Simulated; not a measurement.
**Geometry relaxation, with input and output: NbRhH (part 1 of 2)**

The run: geometry relaxation of NbRhH (Pmma, 6 atoms in the cell). Method and program: DFT r2SCAN, scalar-relativistic, plane waves, PAW, no spin polarisation.

The structure derives from an entry of the Crystallography Open Database. It belongs to a series of runs on one base structure; here: 2 H put on empty site 1 of 1 host cells, relaxed.

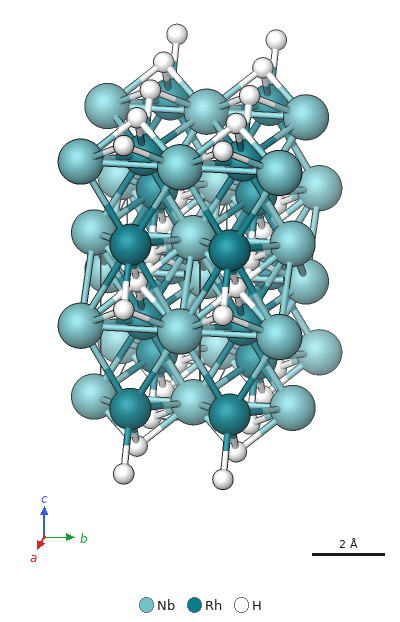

*The starting structure (ball-and-stick view of the cell of the calculation, repeated 2 × 2 × 2, seen at an oblique angle).*

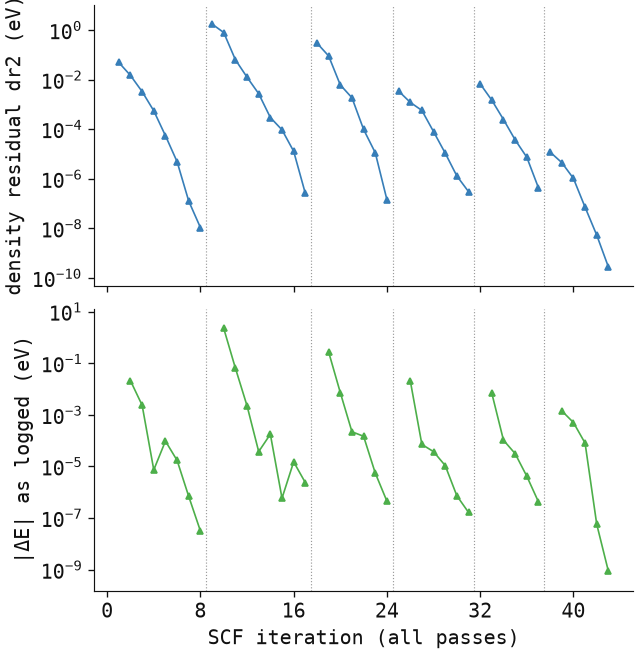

*Convergence of the self-consistent field: density residual dr2 and size of the energy change against the SCF iteration. The dotted lines part the SCF passes of the relaxation: geometry steps, rejected trials and re-solves on a re-selected basis.*

The 6 passes take 6 to 9 iterations each, 43 in all.

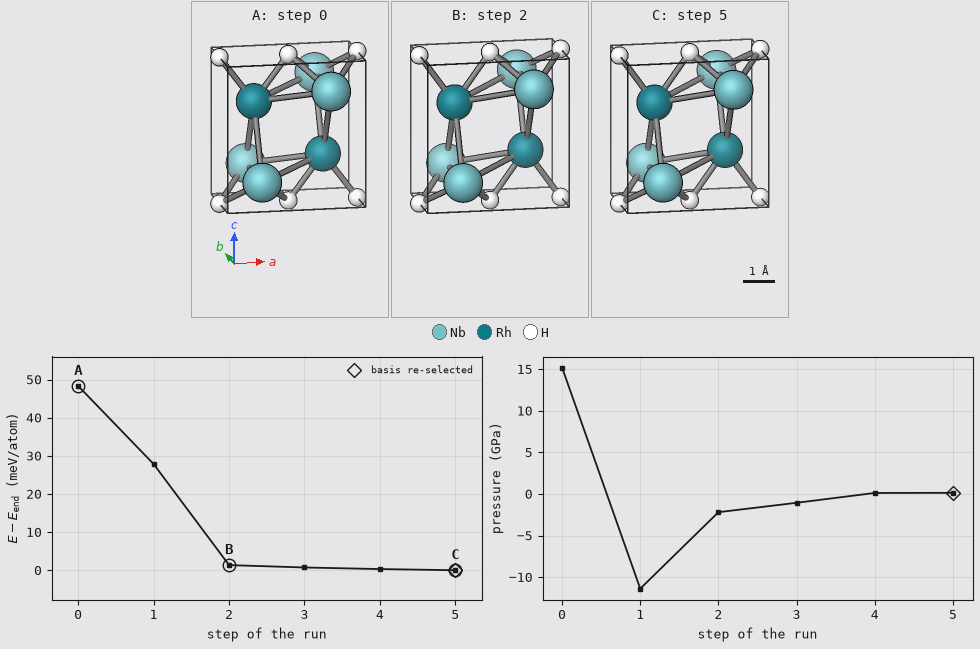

*Frames of the relaxation (ball-and-stick view of the cell of the calculation, seen slightly off an axis) above the curves, on which the letters mark them (the first geometry is step 0 here and step 1 in the log).*

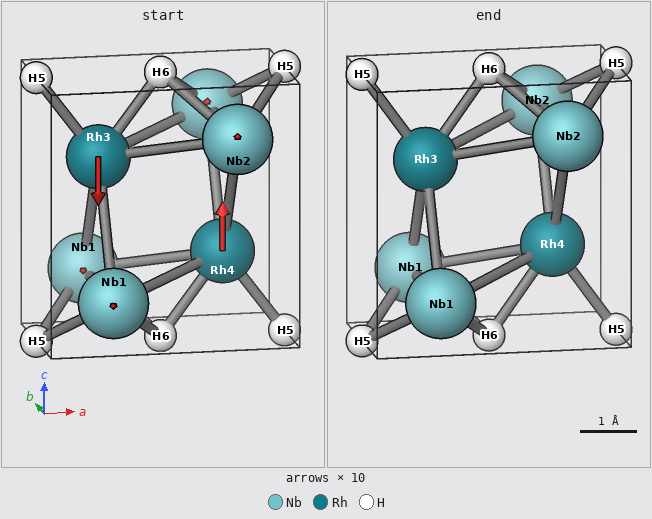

*Before (left) and after (right) the relaxation, at one scale (ball-and-stick view of the cell of the calculation, seen slightly off an axis). The red arrows give the displacements (without the part carried along by the change of the cell), magnified 10 times.*

After 4 geometry steps the energy has fallen by 48.0 meV per atom. Largest force component: 1.5 eV/Å at the start, 0.013 eV/Å at the end. Pressure: 15.19 GPa at the start and 0.13 GPa at the end. The largest moves relative to the cell, 0.093 Å, are those of Rh3 and Rh4. By element the largest moves are Rh 0.093 Å, Nb 0.012 Å. H stays in place. Cell: a 4.569 → 4.674 Å (+2.3 %), b 2.815 → 2.865 Å (+1.8 %), c 4.892 → 4.946 Å (+1.1 %). Volume +5.3 %. Among the contacts that change: Nb1–Rh3 2.866 → 2.973 Å, Rh3–H5 1.902 → 2.006 Å, Nb1–Rh4 2.738 → 2.818 Å, Nb1–Nb1 2.815 → 2.865 Å. The space group stays Pmma (No. 51). A last SCF at the same geometry on a re-selected plane-wave basis shifts the energy by −0.3 meV per atom. (Atoms are counted from 1 in the order of the input.)

The input and output of the run follow.

### Input file
```yaml
crystal:
  lattice:
    - [4.5690288242, 0.0, 0.0]
    - [0.0, 2.8148048418, 0.0]
    - [0.0, 0.0, 4.8916528947]
  atoms:
    - { symbol: Nb, position: [0.25, 0.0, 0.1995234933] }
    - { symbol: Nb, position: [0.75, 0.0, 0.8004765067] }
    - { symbol: Rh, position: [0.25, 0.5, 0.6890241734] }
    - { symbol: Rh, position: [0.75, 0.5, 0.3109758266] }
    - { symbol: H, position: [0.0, 0.5, 0.0] }
    - { symbol: H, position: [0.5, 0.5, 0.0] }
basis:
  ecutwfc: 500
kpoints:
  mp_grid: { grid: [4, 6, 4] }
hamiltonian:
  xc: r2scan
scf:
  occupations: { method: gaussian, width: 0.1 }
output:
  forces: true
  stress: true
  eigenvalues: true
relax:
  adjacent_minimum: "off"
  f_tol: 0.0325
  max_steps: 70
  cell: { stress_tol: 0.24 }
```

Command:
```bash
dft run input.yaml --threads 2 --pin off --max-ram 5120MiB --backend cpu --events-out ev --progress --plain --runs-dir out
```

### What the program printed
```
Engine: dft, aarch64-unknown-linux-gnu
Pseudopotentials: kind: paw
Pseudopotential: Nb, paw, valence charge 13, recommended cutoff 500 eV (meta_gga), Nb.paw
Pseudopotential: Rh, paw, valence charge 17, recommended cutoff 500 eV (meta_gga), Rh.paw
Pseudopotential: H, paw, valence charge 1, recommended cutoff 500 eV (meta_gga), H.paw
Functional definition: r2SCAN
  parameter k0 = 0.174
  parameter k1 = 0.065
  parameter a1 = 4.9479
  exchange = r2scan_x(k0 = k0, k1 = k1, a1 = a1)
  correlation = r2scan_c
Crystal: 6 atoms, lattice volume = 62.911 Å³
Basis set: ecut = 500 eV, 1591 PW (Γ), exchange–correlation on 144×96×144 points (64 copies of the dense FFT grid, shifted against one another)
Bands: 38, of which v1, the nominal top of the filled ones, is band 31 counted from 1 (30 counted from 0)
Symmetry: 8 space group operations
Space group: Pmma (ITA 51), of the structure as read, at distance tolerance 4.0e-5 Å
k-points: 36 of 96
Non-local potential: Nb, projectors of the file, l = 0: 3, l = 1: 2, l = 2: 2, l = 3: 1
Non-local potential: Rh, projectors of the file, l = 0: 3, l = 1: 2, l = 2: 2, l = 3: 1
Non-local potential: H, projectors of the file, l = 0: 2, l = 1: 1
PAW form: soft (Blöchl's): semilocal exchange-correlation on the pseudo side does not see the compensation charge
PAW frozen core: Nb, regenerated for the run's functional (the file was generated under x = pbe(κ = 0.804, μ = 0.2195149727645171), c = pbe(β = 0.06672455060314922))
PAW frozen core: Rh, regenerated for the run's functional (the file was generated under x = pbe(κ = 0.804, μ = 0.2195149727645171), c = pbe(β = 0.06672455060314922))
PAW one-centre angular grid: Nb, 590 points (default); XC on 160 Gauss nodes
PAW one-centre angular grid: Rh, 590 points (default); XC on 160 Gauss nodes
PAW one-centre angular grid: H, 302 points (default); XC on 160 Gauss nodes
Initial density: superposition of atomic densities (neutral atoms: chi_scale 0, normalization atom), corrected by the library's trained network
Initial wavefunctions: pseudopotential atomic-orbital guess
Functional: x = r2scan, c = r2scan; τ floored in thin density (d = 2e-4 eV/Å³)
SCF iter   1: F=—  HF=-21991.577127 eV  |F-HF|=—  |Δ(HF+E_count)|=         —  Δρ=1.28e-2  dr2=4.91e-2  dr2_τ=7.91e-2  ethr=1.77e-3  ⟨swp⟩=5.4  Hψ=4928  notcnv=0  defer=1
preconditioner: auto → Kerker (q_TF=auto, 2.722 Å⁻¹)  [metal: Δε(μ)=0.018 eV  Ē_g=6.089 eV  σ=0.100 eV  W_gap=0.10  n_scr=20 (ndim 8)  ℏωp=25.6 eV  f_vac=0.000  D(μ)=4.34/eV (n_scr^D=42)]
SCF iter   2: F=—  HF=-21991.598107 eV  |F-HF|=—  |Δ(HF+E_count)|=   2.10e-2  Δρ=7.66e-3  dr2=1.47e-2  dr2_τ=1.22e-3  ethr=7.92e-5  ⟨swp⟩=2.1  Hψ=2294  notcnv=0  defer=37
SCF iter   3: F=—  HF=-21991.600471 eV  |F-HF|=—  |Δ(HF+E_count)|=   2.36e-3  Δρ=2.04e-3  dr2=3.28e-3  dr2_τ=3.94e-4  ethr=2.37e-5  ⟨swp⟩=2.1  Hψ=2080  notcnv=0  defer=37
SCF iter   4: F=—  HF=-21991.600479 eV  |F-HF|=—  |Δ(HF+E_count)|=   7.35e-6  Δρ=8.60e-4  dr2=5.49e-4  dr2_τ=4.35e-5  ethr=5.29e-6  ⟨swp⟩=2.0  Hψ=1667  notcnv=0  defer=37
SCF iter   5: F=—  HF=-21991.600575 eV  |F-HF|=—  |Δ(HF+E_count)|=   9.60e-5  Δρ=3.00e-4  dr2=5.46e-5  dr2_τ=3.56e-6  ethr=8.86e-7  ⟨swp⟩=2.1  Hψ=1706  notcnv=0  defer=37
SCF iter   6: F=—  HF=-21991.600592 eV  |F-HF|=—  |Δ(HF+E_count)|=   1.71e-5  Δρ=7.40e-5  dr2=4.85e-6  dr2_τ=2.19e-7  ethr=8.81e-8  ⟨swp⟩=2.0  Hψ=1858  notcnv=0  defer=39
SCF iter   7: F=—  HF=-21991.600592 eV  |F-HF|=—  |Δ(HF+E_count)|=   6.82e-7  Δρ=1.25e-5  dr2=1.24e-7  dr2_τ=6.08e-9  ethr=7.82e-9  ⟨swp⟩=2.0  Hψ=1832  notcnv=0  defer=39
SCF iter   8: F=-21991.600592 eV  HF=-21991.600592 eV  |F-HF|=6.00e-10  |Δ(HF+E_count)|=   3.15e-8  Δρ=4.54e-6  dr2=1.07e-8  dr2_τ=4.36e-10  ethr=1.61e-10  ⟨swp⟩=8.6  Hψ=5035  notcnv=0
SCF 1 converged in 8 iterations: F = -21991.600592 eV  dr2 = 1.07e-8
  greatest PAW one-centre occupation: 1.000 electrons in one spin orbital (limit 2), on the Nb atom at site 1 (counted from 0), in its partial waves of l = 0
relax step   1: F+E_penalty+E_count = -21991.60059235 eV  Δ(F+E_penalty+E_count) = +0.000e0 eV  max|allowed force component| = 1.530e0 eV/Å  Δτ_max = 0.0000 Å  P = +15.194 GPa  Ω = 62.911 Å³  (8 SCF iters, dr2 threshold 1.00e-7 eV, accepted)
Crystal: 6 atoms, lattice volume = 69.940 Å³
Basis set: ecut = 500 eV, 1809 PW (Γ), exchange–correlation on 144×96×144 points (64 copies of the dense FFT grid, shifted against one another)
Initial density: handed on by an earlier stage of this run
Initial wavefunctions: those handed on with the density
iter 1 solved again at ethr=2.80e-3 eV; its pass at ethr=3.10e-3 eV (dr2=1.73e0 eV) is discarded
SCF iter   1: F=—  HF=-21989.536740 eV  |F-HF|=—  |Δ(HF+E_count)|=         —  Δρ=4.12e-2  dr2=1.74e0  dr2_τ=5.80e0  ethr=2.80e-3  ⟨swp⟩=1.0  Hψ=6852  notcnv=0
preconditioner: auto → Kerker (q_TF=auto, 2.674 Å⁻¹)  [metal: Δε(μ)=0.025 eV  Ē_g=5.333 eV  σ=0.100 eV  W_gap=0.14  n_scr=22 (ndim 8)  ℏωp=24.3 eV  f_vac=0.000  D(μ)=3.54/eV (n_scr^D=38)]
SCF iter   2: F=—  HF=-21991.790917 eV  |F-HF|=—  |Δ(HF+E_count)|=    2.25e0  Δρ=3.07e-2  dr2=7.95e-1  dr2_τ=1.48e-1  ethr=2.80e-3  ⟨swp⟩=2.0  Hψ=2589  notcnv=0
SCF iter   3: F=—  HF=-21991.725783 eV  |F-HF|=—  |Δ(HF+E_count)|=   6.51e-2  Δρ=1.17e-2  dr2=6.36e-2  dr2_τ=4.09e-3  ethr=1.28e-3  ⟨swp⟩=2.0  Hψ=1825  notcnv=0  defer=58
SCF iter   4: F=—  HF=-21991.723540 eV  |F-HF|=—  |Δ(HF+E_count)|=   2.24e-3  Δρ=3.54e-3  dr2=1.25e-2  dr2_τ=2.28e-3  ethr=1.03e-4  ⟨swp⟩=2.0  Hψ=2395  notcnv=0  defer=62
SCF iter   5: F=—  HF=-21991.723577 eV  |F-HF|=—  |Δ(HF+E_count)|=   3.75e-5  Δρ=1.62e-3  dr2=2.70e-3  dr2_τ=1.08e-4  ethr=2.01e-5  ⟨swp⟩=2.3  Hψ=1642  notcnv=0  defer=62
SCF iter   6: F=—  HF=-21991.723401 eV  |F-HF|=—  |Δ(HF+E_count)|=   1.77e-4  Δρ=6.42e-4  dr2=2.95e-4  dr2_τ=1.63e-5  ethr=4.35e-6  ⟨swp⟩=2.0  Hψ=1820  notcnv=0  defer=62
SCF iter   7: F=—  HF=-21991.723401 eV  |F-HF|=—  |Δ(HF+E_count)|=   5.86e-7  Δρ=3.73e-4  dr2=9.38e-5  dr2_τ=4.88e-6  ethr=4.76e-7  ⟨swp⟩=1.0  Hψ=1311  notcnv=0  defer=62
SCF iter   8: F=—  HF=-21991.723386 eV  |F-HF|=—  |Δ(HF+E_count)|=   1.50e-5  Δρ=1.29e-4  dr2=1.28e-5  dr2_τ=5.11e-7  ethr=1.51e-7  ⟨swp⟩=2.2  Hψ=1763  notcnv=0  defer=62
SCF iter   9: F=-21991.723384 eV  HF=-21991.723384 eV  |F-HF|=5.36e-8  |Δ(HF+E_count)|=   2.36e-6  Δρ=1.88e-5  dr2=2.56e-7  dr2_τ=1.54e-8  ethr=9.68e-10  ⟨swp⟩=7.8  Hψ=6110  notcnv=0
the search or the solves at the SCF's close seem to have found levels that the self-consistency loop had missed (the run counts 1). By its estimate they hold under 1e-12 electrons; where the run keeps them, the occupations were computed again with them
SCF 2 converged in 9 iterations: F = -21991.723384 eV  dr2 = 2.56e-7
relax step   2: F+E_penalty+E_count = -21991.72338368 eV  Δ(F+E_penalty+E_count) = -1.228e-1 eV  max|allowed force component| = 3.112e-1 eV/Å  Δτ_max = 0.1149 Å  P = -11.388 GPa  Ω = 69.940 Å³  energy of the carried Pulay correction = -3.587e-3 eV  (9 SCF iters, dr2 threshold 6.00e-7 eV, accepted)
Crystal: 6 atoms, lattice volume = 66.868 Å³
Basis set: ecut = 500 eV, 1697 PW (Γ), exchange–correlation on 144×96×144 points (64 copies of the dense FFT grid, shifted against one another)
iter 1 solved again at ethr=4.74e-4 eV; its pass at ethr=3.10e-3 eV (dr2=2.94e-1 eV) is discarded
SCF iter   1: F=—  HF=-21991.616496 eV  |F-HF|=—  |Δ(HF+E_count)|=         —  Δρ=1.58e-2  dr2=2.97e-1  dr2_τ=3.87e-1  ethr=4.74e-4  ⟨swp⟩=1.1  Hψ=6078  notcnv=0
preconditioner: auto → Kerker (q_TF=auto, 2.694 Å⁻¹)  [metal: Δε(μ)=0.057 eV  Ē_g=5.607 eV  σ=0.100 eV  W_gap=0.31  n_scr=22 (ndim 8)  ℏωp=24.9 eV  f_vac=0.000  D(μ)=3.47/eV (n_scr^D=38)]
SCF iter   2: F=—  HF=-21991.890047 eV  |F-HF|=—  |Δ(HF+E_count)|=   2.74e-1  Δρ=1.01e-2  dr2=9.00e-2  dr2_τ=2.18e-2  ethr=4.74e-4  ⟨swp⟩=2.0  Hψ=2119  notcnv=0
preconditioner: auto → Resta (q_TF=auto, 2.694 Å⁻¹)  ε∞=20.3  [insulator: Δε(μ)=0.117 eV  Ē_g=5.664 eV  σ=0.100 eV  W_gap=0.56  n_scr=22 (ndim 8)  ℏωp=24.9 eV  f_vac=0.000  D(μ)=3.32/eV (n_scr^D=38)  ε∞_Penn≈20.3]
SCF iter   3: F=—  HF=-21991.882742 eV  |F-HF|=—  |Δ(HF+E_count)|=   7.30e-3  Δρ=3.25e-3  dr2=6.10e-3  dr2_τ=2.97e-4  ethr=1.45e-4  ⟨swp⟩=1.1  Hψ=1499  notcnv=0
SCF iter   4: F=—  HF=-21991.882521 eV  |F-HF|=—  |Δ(HF+E_count)|=   2.21e-4  Δρ=1.29e-3  dr2=1.85e-3  dr2_τ=8.89e-5  ethr=9.85e-6  ⟨swp⟩=2.1  Hψ=2040  notcnv=0
SCF iter   5: F=—  HF=-21991.882374 eV  |F-HF|=—  |Δ(HF+E_count)|=   1.47e-4  Δρ=3.36e-4  dr2=9.74e-5  dr2_τ=5.96e-6  ethr=2.99e-6  ⟨swp⟩=1.4  Hψ=1439  notcnv=0
SCF iter   6: F=—  HF=-21991.882368 eV  |F-HF|=—  |Δ(HF+E_count)|=   5.54e-6  Δρ=1.13e-4  dr2=1.12e-5  dr2_τ=5.27e-7  ethr=1.57e-7  ⟨swp⟩=1.5  Hψ=1476  notcnv=0
SCF iter   7: F=-21991.882368 eV  HF=-21991.882368 eV  |F-HF|=3.09e-9  |Δ(HF+E_count)|=   4.48e-7  Δρ=1.58e-5  dr2=1.42e-7  dr2_τ=1.16e-8  ethr=9.68e-10  ⟨swp⟩=6.1  Hψ=5857  notcnv=0
SCF 3 converged in 7 iterations: F = -21991.882368 eV  dr2 = 1.42e-7
relax step   3: F+E_penalty+E_count = -21991.88236764 eV  Δ(F+E_penalty+E_count) = -1.590e-1 eV  max|allowed force component| = 1.448e-1 eV/Å  Δτ_max = 0.0247 Å  P = -2.193 GPa  Ω = 66.868 Å³  energy of the carried Pulay correction = -2.067e-3 eV  (7 SCF iters, dr2 threshold 6.00e-7 eV, accepted)
Crystal: 6 atoms, lattice volume = 66.574 Å³
iter 1 solved again at ethr=6.07e-6 eV; its pass at ethr=3.10e-3 eV (dr2=3.77e-3 eV) is discarded
```

The r2SCAN cell relaxation behind this (6 atoms in its input) took 43 s (wall time) on 2 threads of Arm Neoverse V1, with a peak memory of 0.57 GiB. The machine was shared, so the time is rough. The program was a development build.
